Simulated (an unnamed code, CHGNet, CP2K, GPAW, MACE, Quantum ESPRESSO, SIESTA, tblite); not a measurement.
# CP2K runs on void in ZrH (64 atoms)

How do the settings of CP2K change the result for void in ZrH (64 atoms)? A plane-wave run serves as the yardstick.

Calculated with CP2K 2026.2; the method is named at each step.

### Step 1. The starting structure

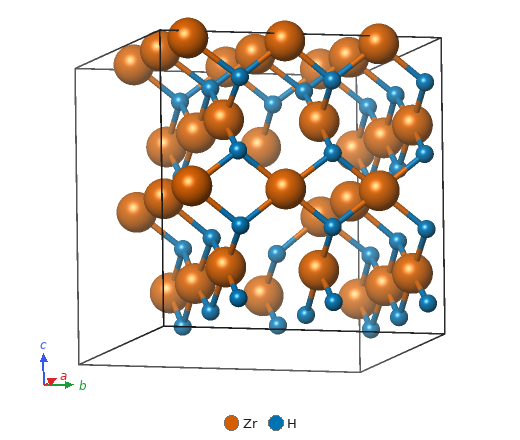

The cell as given, slightly off an axis (zirconium orange, hydrogen blue).

The cell holds 64 atoms: 32 Zr and 32 H. Its edges and angles: a = 9.728 Å, b = 9.728 Å, c = 9.896 Å, α = 90.0°, β = 90.0°, γ = 90.0°. It derives from ZrH (P4_2/mmc (measured, COD)), repeated 3×3×2. P4_2/mmc (COD entry) ZrH (cell 3.243, 3.243, 4.948, 90, 90, 90), 3 x 3 x 2 conventional cells, the 4 Zr, 4 H nearest the centre removed; not relaxed, displaced by a Gaussian of 0.02 Å. Then every atom was moved at random, 0.03 Å r.m.s. a Cartesian component (hydrogen 0.6 of that). Nearest the centre at fractional (0.547, 0.545, 0.519): H55 at 2.75 Å, H41 at 2.82 Å, Zr62 at 3.01 Å, Zr37 at 3.10 Å, H39 at 3.12 Å, H35 at 3.23 Å, Zr43 at 3.41 Å, Zr34 at 3.50 Å.

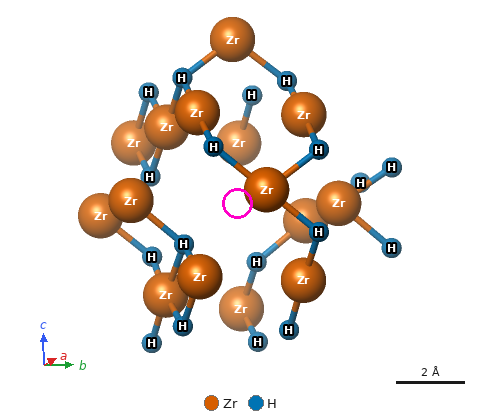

The atoms within 5 Å of the centre. A ring marks the centre wherever it is empty.

The yardstick, on the same geometry:

- method: Kohn-Sham DFT, PBE, SSSP efficiency 1.3.0 pseudopotentials, plane waves (Quantum ESPRESSO 7.5); sssp-pbe-1.3.0-efficiency, cutoffs 45/360 Ry, Γ point
- r.m.s. force component: 0.3871 eV/Å
- longest force: 1.804 eV/Å
- pressure: -1.537 GPa
- time: 2.5 min on 2 MPI ranks of Arm Neoverse V1, shared host
- CPU time: 5 min

### Step 2. PBE, DZVP-MOLOPT-SR, 600/50 Ry, diagonalisation

Method: Kohn-Sham DFT, PBE, GTH-PBE pseudopotentials, Gaussian and plane waves, DZVP-MOLOPT-SR-GTH, diagonalisation.

input.inp reads:

```
&GLOBAL
  PROJECT cell
  RUN_TYPE ENERGY_FORCE
  PRINT_LEVEL LOW
&END GLOBAL
&FORCE_EVAL
  METHOD QS
  STRESS_TENSOR ANALYTICAL
  &DFT
    BASIS_SET_FILE_NAME BASIS_MOLOPT
    POTENTIAL_FILE_NAME GTH_POTENTIALS
    &MGRID
      CUTOFF 600
      REL_CUTOFF 50
      NGRIDS 5
    &END MGRID
    &QS
      EPS_DEFAULT 1.0E-12
    &END QS
    &SCF
      SCF_GUESS ATOMIC
      EPS_SCF 5.0E-06
      MAX_SCF 200
      ADDED_MOS 36
      &DIAGONALIZATION
        ALGORITHM STANDARD
      &END DIAGONALIZATION
      &SMEAR ON
        METHOD FERMI_DIRAC
        ELECTRONIC_TEMPERATURE [K] 580
      &END SMEAR
      &MIXING
        METHOD BROYDEN_MIXING
        ALPHA 0.15
        NBROYDEN 12
      &END MIXING
      &PRINT
        &RESTART OFF
        &END RESTART
      &END PRINT
    &END SCF
    &XC
      &XC_FUNCTIONAL PBE
      &END XC_FUNCTIONAL
    &END XC
    &PRINT
      &MULLIKEN ON
      &END MULLIKEN
      &HIRSHFELD ON
        SHAPE_FUNCTION DENSITY
      &END HIRSHFELD
      &MO ON
        EIGENVALUES T
        OCCUPATION_NUMBERS T
        MO_INDEX_RANGE 197 220
        &EACH
          QS_SCF 0
        &END EACH
        ADD_LAST NUMERIC
      &END MO
    &END PRINT
  &END DFT
  &SUBSYS
    &CELL
      A 9.72840 0.00000 0.00000
      B 0.00000 9.72840 0.00000
      C 0.00000 0.00000 9.89600
    &END CELL
    &TOPOLOGY
      COORD_FILE_NAME structure.xyz
      COORD_FILE_FORMAT XYZ
    &END TOPOLOGY
    &KIND Zr
      BASIS_SET DZVP-MOLOPT-SR-GTH-q12
      POTENTIAL GTH-PBE-q12
    &END KIND
    &KIND H
      BASIS_SET DZVP-MOLOPT-SR-GTH-q1
      POTENTIAL GTH-PBE-q1
    &END KIND
  &END SUBSYS
  &PRINT
    &FORCES ON
    &END FORCES
    &STRESS_TENSOR ON
    &END STRESS_TENSOR
  &END PRINT
&END FORCE_EVAL
```

structure.xyz reads:

```xyz
64

Zr 0.01051 1.54292 0.00732
Zr 1.65587 0.04961 2.47172
H 9.72023 9.71955 3.73713
H 9.72509 0.00739 1.25293
Zr 9.71371 1.62367 4.96453
Zr 1.57513 0.02685 7.43506
H 9.71838 0.00749 8.64524
H 0.01644 9.68462 6.24537
Zr 0.05283 4.88405 9.88789
Zr 1.57016 3.29326 2.50972
H 0.01060 3.27876 3.68913
H 9.69328 3.19237 1.25828
Zr 9.71225 4.86994 4.94869
Zr 1.58291 3.23129 7.38281
H 0.02315 3.32128 8.64604
H 0.01226 3.23187 6.19203
Zr 0.01595 8.13985 9.88165
Zr 1.58641 6.50723 2.49864
H 9.67587 6.48787 3.72832
H 9.72451 6.47483 1.21186
Zr 9.64503 8.12584 4.98689
Zr 1.60275 6.48028 7.45723
H 0.01167 6.51628 8.61843
H 0.00671 6.50509 6.18916
Zr 3.22623 1.63904 9.86710
Zr 4.92384 0.00253 2.47905
H 3.23508 0.00496 3.71219
H 3.24121 9.71663 1.24363
Zr 3.22672 1.67611 4.94186
Zr 4.88463 0.02024 7.42398
H 3.21981 9.71702 8.68305
H 3.26660 0.01537 6.14245
Zr 3.25580 4.81176 9.87977
Zr 4.79172 3.18877 2.39740
H 3.24841 3.25123 3.75335
H 3.20726 3.21806 1.16743
Zr 4.82461 3.28100 7.42655
H 3.21893 3.21903 8.68028
H 3.23012 3.23664 6.15818
Zr 3.24724 8.08128 0.00524
H 3.22195 6.50100 3.68319
H 3.23576 6.50392 1.28905
Zr 3.27234 8.02690 4.95483
H 3.24569 6.42269 8.67345
Zr 6.45693 1.58145 0.01395
Zr 8.00219 0.00846 2.48706
H 6.54215 9.69046 3.74791
H 6.45363 9.72285 1.22582
Zr 6.52455 1.62289 4.96047
Zr 8.09325 0.04388 7.42972
H 6.46335 9.69688 8.64346
H 6.53116 0.00564 6.16689
Zr 6.55879 4.82859 9.86829
Zr 8.12292 3.24510 2.50765
H 6.48875 3.26417 3.69378
H 6.41967 3.21426 1.24699
[... 4 atom lines left out ...]
H 6.46112 6.49954 1.21454
Zr 6.50519 8.07399 5.04815
Zr 8.04033 6.56365 7.46821
H 6.53009 6.51034 8.67464
```

Run with:

```bash
$ OMP_NUM_THREADS=2 cp2k.psmp -i input.inp > output.txt
```

Numbers of over 12 decimals in the logs are rounded to 6 here.

The program printed:

```text
CP2K| version string:                                       CP2K version 2026.2
 CP2K| Input file name                                                 input.inp
 GLOBAL| Basis set file name                                        BASIS_MOLOPT
 GLOBAL| Potential file name                                      GTH_POTENTIALS
 GLOBAL| Run type                                                   ENERGY_FORCE
 GLOBAL| Total number of message passing processes                             1
 GLOBAL| Number of threads for this process                                    2
 TOTAL NUMBERS AND MAXIMUM NUMBERS
  Total number of            - Atomic kinds:                                   2
                             - Atoms:                                         64
                             - Shell sets:                                    64
                             - Shells:                                       352
                             - Primitive Cartesian functions:                384
                             - Cartesian basis functions:                   1152
                             - Spherical basis functions:                    992
  Maximum angular momentum of- Orbital basis functions:                        3
                             - Local part of the GTH pseudopotential:          2
                             - Non-local part of the GTH pseudopotential:      4
 SCF PARAMETERS         Density guess:                                    ATOMIC
                        max_scf:                                             200
                        eps_scf:                                        5.00E-06
                        added MOs                                        36    0
                        Mixing method:                            BROYDEN_MIXING
                                                charge density mixing in g-space
                        Smear method:                                FERMI_DIRAC
                        Electronic temperature [K]:                        580.0
                        Electronic temperature [a.u.]:                  1.84E-03
                        Accuracy threshold:                             1.00E-10
 Extrapolation method: initial_guess
 Number of electrons:                                                        416
 Number of occupied orbitals:                                                208
 Number of molecular orbitals:                                               244
 Number of orbital functions:                                                992
 Number of independent orbital functions:                                    992
 SCF WAVEFUNCTION OPTIMIZATION
  Step     Update method      Convergence         Total energy    Change
     1 NoMix/Diag. 0.15E+00     1.86318543     -1532.0989355232 -1.53E+03
     2 Broy./Diag. 0.15E+00     0.20018107     -1538.3494930351 -6.25E+00
     3 Broy./Diag. 0.15E+00     0.06368327     -1535.8086922359  2.54E+00
     4 Broy./Diag. 0.15E+00     0.05532863     -1531.8988015309  3.91E+00
[...]
18 Broy./Diag. 0.15E+00     0.00000567     -1527.0240703821 -1.02E-04
    19 Broy./Diag. 0.15E+00     0.00000209     -1527.0240787519 -8.37E-06
  *** SCF run converged in    19 steps ***
  Electronic density on regular grids:       -415.9999999999        0.0000000001
  Core density on regular grids:              415.9999999997       -0.0000000003
  Total charge density on r-space grids:       -0.0000000003
  Total charge density g-space grids:          -0.0000000003
  Overlap energy of the core charge distribution:               3.593e-11
  Self energy of the core charge distribution:              -2810.864529
  Core Hamiltonian energy:                                    627.911636
  Hartree energy:                                             857.554478
  Exchange-correlation energy:                               -201.613388
  Electronic entropic energy:                                  -0.012276
  Fermi energy:                                                 0.324103
  Total energy:                                             -1527.024079
  Total energy (extrapolated to T->0):                      -1527.017941
 MO| EIGENVALUES AND OCCUPATION NUMBERS
 MO|
 MO|  Index      Eigenvalue [a.u.]        Eigenvalue [eV]             Occupation
 MO|    197               0.305586               8.315416               1.999916
 MO|    198               0.306849               8.349793               1.999833
 MO|    199               0.309398               8.419149               1.999333
[...]
MO|    219               0.340215               9.257732               0.000310
 MO|    220               0.340974               9.278364               0.000205
 MO| Sum:                                                             416.000000
 MO| E(Fermi):            0.324103 a.u.          8.819284 eV
 !-----------------------------------------------------------------------------!
                     Mulliken Population Analysis
 #  Atom  Element  Kind  Atomic population                           Net charge
       1     Zr       1         11.912738                              0.087262
       2     Zr       1         11.956705                              0.043295
       3     H        2          1.043169                             -0.043169
[...]
63     Zr       1         11.990113                              0.009887
      64     H        2          1.015714                             -0.015714
 # Total charge                            416.000000                  0.000000
 !-----------------------------------------------------------------------------!
 !-----------------------------------------------------------------------------!
                           Hirshfeld Charges
  #Atom  Element  Kind  Ref Charge     Population                    Net charge
      1       Zr     1      12.000         11.859                         0.141
      2       Zr     1      12.000         11.861                         0.139
      3       H      2       1.000          1.138                        -0.138
[...]
63       Zr     1      12.000         11.854                         0.146
     64       H      2       1.000          1.156                        -0.156
  Total Charge                                                            0.001
 !-----------------------------------------------------------------------------!
 ENERGY| Total FORCE_EVAL ( QS ) energy [hartree]          -1527.023893
 FORCES| Atomic forces [hartree/bohr]
 FORCES|   Atom     x               y               z               |f|
 FORCES|      1 -3.64183190E-03  2.25769700E-02  2.68330894E-04   2.28703851E-02
 FORCES|      2 -9.43263674E-03 -2.61245727E-03  4.14029900E-03   1.06274007E-02
 FORCES|      3 -1.40411048E-03  7.12249196E-04 -4.92837218E-03   5.17374888E-03
[...]
FORCES|     63  2.75532446E-03 -4.88854700E-03 -8.45214337E-04   5.67486493E-03
 FORCES|     64 -7.35763877E-03 -5.52833810E-03  2.60070291E-03   9.56352582E-03
 FORCES| Sum    -1.33413872E-05 -1.41535001E-05  4.99255139E-06
 FORCES| Total atomic force                                       2.00808303E-05
 STRESS| Analytical stress tensor [bar]
 STRESS|                        x                   y                   z
 STRESS|      x       -3.01474218593E+04   2.54399937868E+02  -3.01037078162E+03
 STRESS|      y        2.54399937868E+02  -2.69935816805E+04   3.27351221404E+02
 STRESS|      z       -3.01037078162E+03   3.27351221404E+02  -4.12706704080E+03
 STRESS| 1/3 Trace                                            -2.04226901936E+04
```

Banners, paths, timers and routine set-up lines are dropped from the logs unmarked, and long logs keep their key lines alone; longer cuts are marked.

Numbers from this run, and their distance from the reference:

```
r.m.s. force component                  : 0.3886 eV/Å
r.m.s. difference of force components   : 13.93 meV/Å
longest difference of force vectors     : 82.15 meV/Å
force difference over r.m.s. force      : 3.599 %
slope of forces against the reference's : 1.003
correlation of force components         : 0.9994
pressure                                : -2.042 GPa
pressure difference                     : -0.5053 GPa
```

Length of the force difference by element (eV/Å):

```tsv
element	atoms	mean	most
H	32	0.017	0.082
Zr	32	0.018	0.069
```

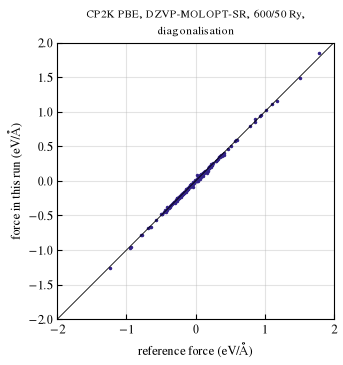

Force components against those of the reference; the line marks equality.

A closer look about Zr34, whose charge lies farthest from its element's mean: 14 atoms, nearest first, numbered in the order of the input, with positions taken from that point.

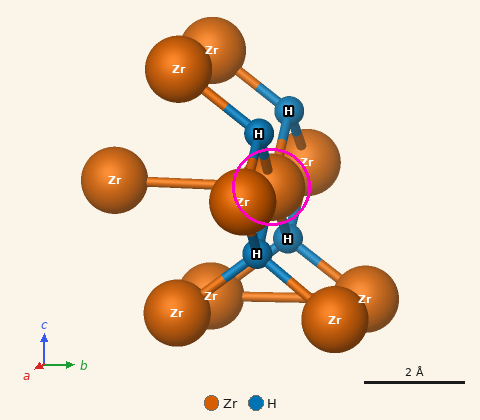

The atoms of the table, within 3.5 Å (arrows a, b, c point along x, y, z); some may hide others; the central atom is ringed.

```tsv
atom	x	y	z	distance (Å)	bonds	Hirshfeld charge (e)	Fx	Fy	Fz (eV/Å)
Zr34	0.00	0.00	0.00	0.00	4	0.23	0.51	-0.19	0.89
H56	1.63	0.03	-1.15	1.99	4	-0.15	0.41	0.12	-0.09
H36	-1.58	0.03	-1.23	2.01	4	-0.15	-0.19	0.11	0.39
H35	-1.54	0.06	1.36	2.06	3	-0.14	0.08	0.37	-0.32
H55	1.70	0.08	1.30	2.14	3	-0.15	-0.48	0.02	0.00
Zr26	0.13	-3.19	0.08	3.19	4	0.16	-0.79	0.01	0.35
Zr10	-3.22	0.10	0.11	3.23	4	0.15	0.85	-0.24	-0.06
Zr25	-1.57	-1.55	-2.43	3.28	4	0.14	-0.14	-0.69	0.07
Zr33	-1.54	1.62	-2.41	3.29	4	0.13	-0.20	1.12	0.15
Zr45	1.67	-1.61	-2.38	3.32	4	0.15	0.20	0.59	-0.31
Zr54	3.33	0.06	0.11	3.33	4	0.14	-0.95	-0.20	-0.04
Zr29	-1.57	-1.51	2.54	3.35	4	0.14	0.07	-0.01	0.02
Zr53	1.77	1.64	-2.43	3.42	4	0.12	-0.06	0.95	0.37
Zr49	1.73	-1.57	2.56	3.47	3	0.13	-0.08	0.57	-0.23
```

Forces lie 3.6 % from the reference's.

### Step 3. PBE, TZV2P-MOLOPT (SR for Zr), 600/50 Ry, diagonalisation

Method: Kohn-Sham DFT, PBE, GTH-PBE pseudopotentials, Gaussian and plane waves, TZV2P-MOLOPT-GTH, diagonalisation.

Changes to input.inp since step 2:

```diff
@@ -10,2 +10,3 @@
     BASIS_SET_FILE_NAME BASIS_MOLOPT
+    BASIS_SET_FILE_NAME BASIS_MOLOPT_UCL
     POTENTIAL_FILE_NAME GTH_POTENTIALS
@@ -73,3 +74,3 @@
     &KIND Zr
-      BASIS_SET DZVP-MOLOPT-SR-GTH-q12
+      BASIS_SET TZV2P-MOLOPT-SR-GTH-q12
       POTENTIAL GTH-PBE-q12
@@ -77,3 +78,3 @@
     &KIND H
-      BASIS_SET DZVP-MOLOPT-SR-GTH-q1
+      BASIS_SET TZV2P-MOLOPT-GTH-q1
       POTENTIAL GTH-PBE-q1
```

structure.xyz is that of step 2.

Run with:

```bash
$ OMP_NUM_THREADS=1 mpirun -np 4 cp2k.psmp -i input.inp > output.txt
```

The program printed:

```text
CP2K| version string:                                       CP2K version 2026.2
 CP2K| Input file name                                                 input.inp
 GLOBAL| Basis set file name                                        BASIS_MOLOPT
 GLOBAL| Potential file name                                      GTH_POTENTIALS
[... lines left out ...]
 Number of electrons:                                                        416
[... lines left out ...]
  Step     Update method    Convergence         Total energy    Change
[... lines left out ...]
  *** SCF run converged in    20 steps ***
[... lines left out ...]
  Fermi energy:                                                 0.322308
  Total energy:                                             -1527.151883
  Total energy (extrapolated to T->0):                      -1527.145644
[... lines left out ...]
 MO| E(Fermi):            0.322308 a.u.          8.770439 eV
[... lines left out ...]
 ENERGY| Total FORCE_EVAL ( QS ) energy [hartree]          -1527.151803
[... lines left out ...]
 FORCES|      1 -3.68449150E-03  2.29336815E-02  6.99140446E-05   2.32278737E-02
 FORCES|      2 -9.78230454E-03 -2.57231565E-03  4.15135460E-03   1.09336195E-02
 FORCES|      3 -1.44823040E-03  7.52157799E-04 -5.07377237E-03   5.32975410E-03
[...]
FORCES|     63  2.94295257E-03 -5.07126272E-03 -1.22526829E-03   5.98998813E-03
 FORCES|     64 -8.02251522E-03 -5.59428333E-03  2.24692596E-03   1.00352096E-02
 FORCES| Sum    -1.32859495E-05 -1.41298145E-05  5.19072153E-06
 FORCES| Total atomic force                                       2.00776419E-05
 STRESS| Analytical stress tensor [bar]
 STRESS|                        x                   y                   z
 STRESS|      x       -2.46013179910E+04   2.49118870051E+02  -2.93150542869E+03
 STRESS|      y        2.49118870051E+02  -2.11312218615E+04   4.74412742021E+02
 STRESS|      z       -2.93150542869E+03   4.74412742021E+02   1.57318377569E+03
 STRESS| 1/3 Trace                                            -1.47197853589E+04
```

Hardware: 4 MPI ranks.

Compared with the plane-wave run:

- r.m.s. force component: 0.3891 eV/Å
- r.m.s. difference of force components: 4.712 meV/Å
- longest difference of force vectors: 20.78 meV/Å
- force difference over r.m.s. force: 1.217 %
- slope of forces against the reference's: 1.005
- correlation of force components: 0.9999
- pressure: -1.472 GPa
- pressure difference: 0.065 GPa

Against the first run (3.6 %), the force difference from the reference is 1.2 %, with 1632 basis functions against 992: the larger basis brings the forces nearer.

### Step 4. PBE, SZV-MOLOPT-SR, 600/50 Ry, diagonalisation

Method: Kohn-Sham DFT, PBE, GTH-PBE pseudopotentials, Gaussian and plane waves, SZV-MOLOPT-SR-GTH, diagonalisation.

Changes to input.inp since step 3:

```diff
@@ -10,3 +10,2 @@
     BASIS_SET_FILE_NAME BASIS_MOLOPT
-    BASIS_SET_FILE_NAME BASIS_MOLOPT_UCL
     POTENTIAL_FILE_NAME GTH_POTENTIALS
@@ -24,3 +23,3 @@
       MAX_SCF 200
-      ADDED_MOS 36
+      ADDED_MOS 32
       &DIAGONALIZATION
@@ -74,3 +73,3 @@
     &KIND Zr
-      BASIS_SET TZV2P-MOLOPT-SR-GTH-q12
+      BASIS_SET SZV-MOLOPT-SR-GTH-q12
       POTENTIAL GTH-PBE-q12
@@ -78,3 +77,3 @@
     &KIND H
-      BASIS_SET TZV2P-MOLOPT-GTH-q1
+      BASIS_SET SZV-MOLOPT-SR-GTH-q1
       POTENTIAL GTH-PBE-q1
```

structure.xyz is that of step 3.

Run with:

```bash
$ OMP_NUM_THREADS=1 cp2k.psmp -i input.inp > output.txt
```

The program printed:

```text
CP2K| version string:                                       CP2K version 2026.2
 CP2K| Input file name                                                 input.inp
 GLOBAL| Basis set file name                                        BASIS_MOLOPT
 GLOBAL| Potential file name                                      GTH_POTENTIALS
[... lines left out ...]
 Number of electrons:                                                        416
[... lines left out ...]
  Step     Update method    Convergence         Total energy    Change
[... lines left out ...]
  *** SCF run converged in    18 steps ***
[... lines left out ...]
  Fermi energy:                                                 0.378396
  Total energy:                                             -1524.009947
  Total energy (extrapolated to T->0):                      -1524.002220
[... lines left out ...]
 MO| E(Fermi):            0.378396 a.u.         10.296682 eV
[... lines left out ...]
 ENERGY| Total FORCE_EVAL ( QS ) energy [hartree]          -1524.010108
[... lines left out ...]
 FORCES|      1 -1.15386765E-03  1.74981366E-02  8.06348959E-04   1.75546687E-02
 FORCES|      2 -9.18561683E-03 -4.78451095E-03  1.13315419E-02   1.53515779E-02
 FORCES|      3 -1.53814715E-03  1.27553060E-03 -5.54073177E-03   5.89004104E-03
[...]
FORCES|     63  1.62312282E-03  3.61744453E-03  2.25525388E-03   4.56142551E-03
 FORCES|     64 -2.38893837E-03 -4.65273638E-03  3.17963956E-03   6.12087332E-03
 FORCES| Sum    -1.46456225E-05 -1.77585343E-05  6.42129786E-06
 FORCES| Total atomic force                                       2.38975494E-05
 STRESS| Analytical stress tensor [bar]
 STRESS|                        x                   y                   z
 STRESS|      x       -1.20542166245E+05   2.19199514658E+02  -2.31202835116E+03
 STRESS|      y        2.19199514658E+02  -1.05381104003E+05  -1.28079781374E+03
 STRESS|      z       -2.31202835116E+03  -1.28079781374E+03  -4.08919953931E+04
 STRESS| 1/3 Trace                                            -8.89384218806E+04
```

Compared with the plane-wave run:

| Quantity | Value |
| --- | --- |
| r.m.s. force component | 0.3806 eV/Å |
| r.m.s. difference of force components | 208.2 meV/Å |
| longest difference of force vectors | 1004 meV/Å |
| force difference over r.m.s. force | 53.78 % |
| slope of forces against the reference's | 0.8386 |
| correlation of force components | 0.853 |
| pressure | -8.894 GPa |
| pressure difference | -7.357 GPa |

This is a coarse setting, run to see what it loses.

Against the first run (3.6 %), the force difference from the reference is 54 %, with 352 basis functions against 992: the smaller basis costs accuracy.

(Continued in part 2 of 3.)

[Also dropped from logs without a mark: logging warnings of Python, and SIESTA's first energy breakdown and zero terms.]

[Logs are printed without paths, hosts, clocks, repeated set-up lines and the standing remarks that a program may print on its own settings, such as how far it seeks lower states.]

[Hosts, paths, dates, database ids (printed as entryN), source tags and the programs' standing remarks are cut or masked in the printed files.]
